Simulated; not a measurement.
# Which axis? Three views of MgSb₂O₆

MgSb₂O₆ in the tetragonal space group P4₂/mnm; a = 4.667 Å and c = 9.264 Å. Cell and atoms were relaxed with r²SCAN.

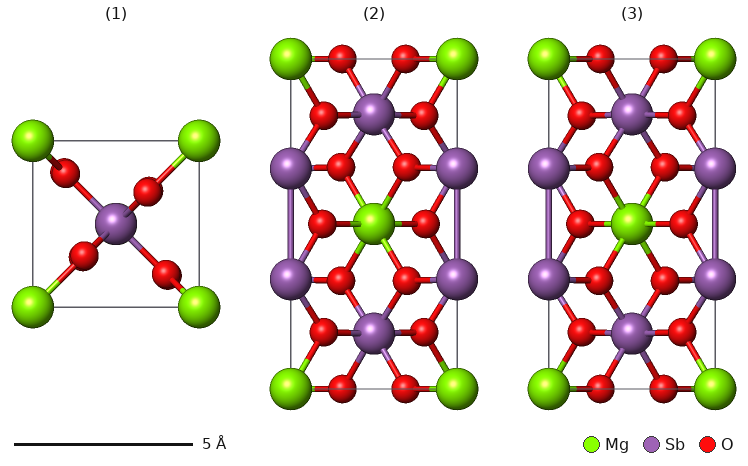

## Read from the plot

1. Which panel looks down c?

## Answers

1. Panel (1). Down c the outline of a tetragonal cell is a square, 4.67 Å on a side. The other two show rectangles of 4.67 by 9.26 Å.

Atoms that lie behind one another merge in such a view: the 33 balls drawn show at 25 places down a, 25 places down b and 11 places down c.

The run (cell relaxation, r2SCAN, MgSb2O6, 18 atoms, k-mesh 6×6×3, cutoff 500 eV) took 44 s on 4 threads of Arm Neoverse V2, shared host.
